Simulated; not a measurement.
# GaPH (doublet): inputs that go wrong at a displaced geometry (v1)

2 inputs are run for GaPH (doublet) as typed; the log has to tell whether the result can be used and what must change.

The runs use an electronic-structure code, Gaussian basis; the settings change from run to run.

27 further runs of the same task are left out: 7 for a known fault of the program, 8 that didn't finish, 12 set aside as unsound or not needed.

### 1 The geometry

The geometry is a PBE0/def2-TZVP stationary point (not a proven minimum) with its atoms shifted at random (size 0.040 Å). No spin-orbit coupling is included. The filled d shell of Ga may be among the frozen orbitals whatever the setting's name suggests; the logs give the count.

3 atoms, charge 0, spin multiplicity 2.

Atoms are counted from 1 here; the program's logs count them from 0.

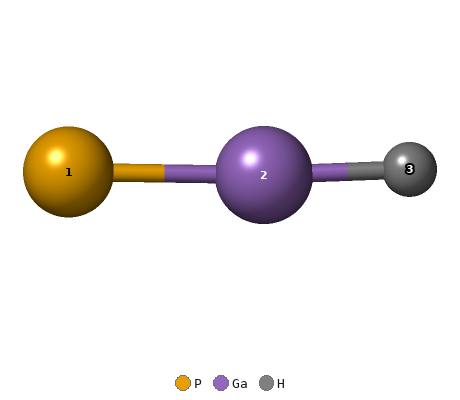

The geometry (phosphorus amber, gallium purple, hydrogen grey); atoms are numbered from 1 in the order of the file.

### 2 Try 1

File in.yaml:

```yaml
crystal:
  periodic: [false, false, false]
  atoms:
    - {symbol: P, position_ang: [-0.015433, -0.009008, 1.957440]}
    - {symbol: Ga, position_ang: [-0.016266, -0.025151, -0.181713]}
    - {symbol: H, position_ang: [0.031698, 0.034159, -1.775727]}
basis:
  gaussian: {orbitals: STO-3G}
magnetization: {spin_polarized: false, initial_magnetization: 1}
correlation: {active_space: {ras: {orbitals: [4, 1, 4], electrons: 9, max_holes: 3, max_particles: 3}, fixed_orbitals: true}}
scf: {lower_state_search: full}
symmetry: c1
```

On the command line:

```sh
$ dft run in.yaml --threads 1 --pin off --events-out ev --progress --plain --max-ram 2393MiB
```

The program printed:

```text
Error: YAML parse error: error: line 12 column 1: unknown field `symmetry`, expected one of crystal, accuracy, basis, kpoints, hamiltonian, magnetization, projection, total_charge, correlation, batch, efield, external_charges, scf, relax, neb, saddle, md, ramp, phonons, dielectric, real_time, elastic, magnetic_configurations, gw, evaluate, workflow, output, checkpoint, execution
  --> <input>:12:1
   |
10 | correlation: {active_space: {ras: {orbitals: [4, 1, 4], electrons…
11 | scf: {lower_state_search: full}
12 | symmetry: c1
   | ^ unknown field `symmetry`, expected one of crystal, accuracy, basis, kpoints, hamiltonian, magnetization, projection, total_charge, correlation, batch, efield, external_charges, scf, relax, neb, saddle, md, ramp, phonons, dielectric, real_time, elastic, magnetic_configurations, gw, evaluate, workflow, output, checkpoint, execution
```

It took 0.03 s on 1 thread of Arm Neoverse N1, shared host.

Diagnosis: The run was refused. The input holds a key that the program doesn't read here. Fix: remove it or spell it as the reference does.

### 3 Try 2

File in.yaml:

```yaml
crystal:
  periodic: [false, false, false]
  atoms:
    - {symbol: P, position_ang: [-0.015433, -0.009008, 1.957440]}
    - {symbol: Ga, position_ang: [-0.016266, -0.025151, -0.181713]}
    - {symbol: H, position_ang: [0.031698, 0.034159, -1.775727]}
basis:
  gaussian: {orbitals: def2-TZVPP}
magnetization: {spin_polarized: false, initial_magnetization: 1}
correlation: {method: ccsdtq, electrons: all}
output: {forces: true}
```

The command is unchanged.

The program printed:

```text
Functional definition: HF
  name "HF"
  cite "Fock, Z. Phys. 61, 126 (1930) doi:10.1007/BF01340294"
  parent pbe
  exchange = exact_x
  correlation = 0
1189 factors; integrals over basis functions are off by at most 2.3e-7 eV
mean field evaluation 1: about -61619.9644 eV, gradient 1.4e1 eV
mean field evaluation 2: about -61619.9668 eV, gradient 1.4e1 eV
mean field evaluation 4: about -61620.8319 eV, gradient 2.4e0 eV
mean field evaluation 8: about -61620.8605 eV, gradient 1.5e-1 eV
mean field evaluation 16: about -61620.8611 eV, gradient 4.6e-7 eV
mean field evaluation 32: about -61620.8502 eV, gradient 9.5e-1 eV
mean field evaluation 64: about -61620.8611 eV, gradient 2.8e-5 eV
mean field evaluation 96: about -61620.8601 eV, gradient 2.8e-1 eV
mean field evaluation 128: about -61618.5044 eV, gradient 5.0e-2 eV
mean field evaluation 160: about -61616.6013 eV, gradient 4.8e-3 eV
mean field evaluation 192: about -61618.5044 eV, gradient 7.7e-4 eV
mean field -61620.86110786 eV, -2264.5248775940 hartree, gradient 2.0e-6 eV, S^2 0.750000; 8 other end points of the search recorded, 0 dependent functions left out
mean field evaluation 224: about -61620.9795 eV, gradient 5.0e-3 eV
mean field evaluation 256: about -61620.9625 eV, gradient 1.3e0 eV
mean field evaluation 288: about -61620.9796 eV, gradient 8.4e-2 eV
mean field evaluation 320: about -61620.9797 eV, gradient 3.2e-2 eV
mean field evaluation 352: about -61620.9799 eV, gradient 5.0e-2 eV
determinant -61620.86110786 eV, -2264.5248775940 hartree, with singles and doubles -61638.47608629 eV, -2265.1722161113 hartree
Error: SIGTERM received: run cancelled behind 365 evaluations of the mean field
```

Run time: 2.7 min. Hardware: 1 thread of Arm Neoverse N1, shared host.

**Diagnosis.** The run was cut at its time limit. The job is too large for the time given. Cure: a smaller basis or space, or a lower level; a longer limit helps only where the log shows it near its end.

### 4 How the runs ended

```
try                      level                  ended                                                     cause     time
  1               CISDT/STO-3G                refused  the input holds a key that the program doesn't read here   0.03 s
  2  CCSDTQ on ROHF/def2-TZVPP  cut at its time limit                   the job is too large for the time given  2.7 min
```

1 refused, 1 cut at its time limit.
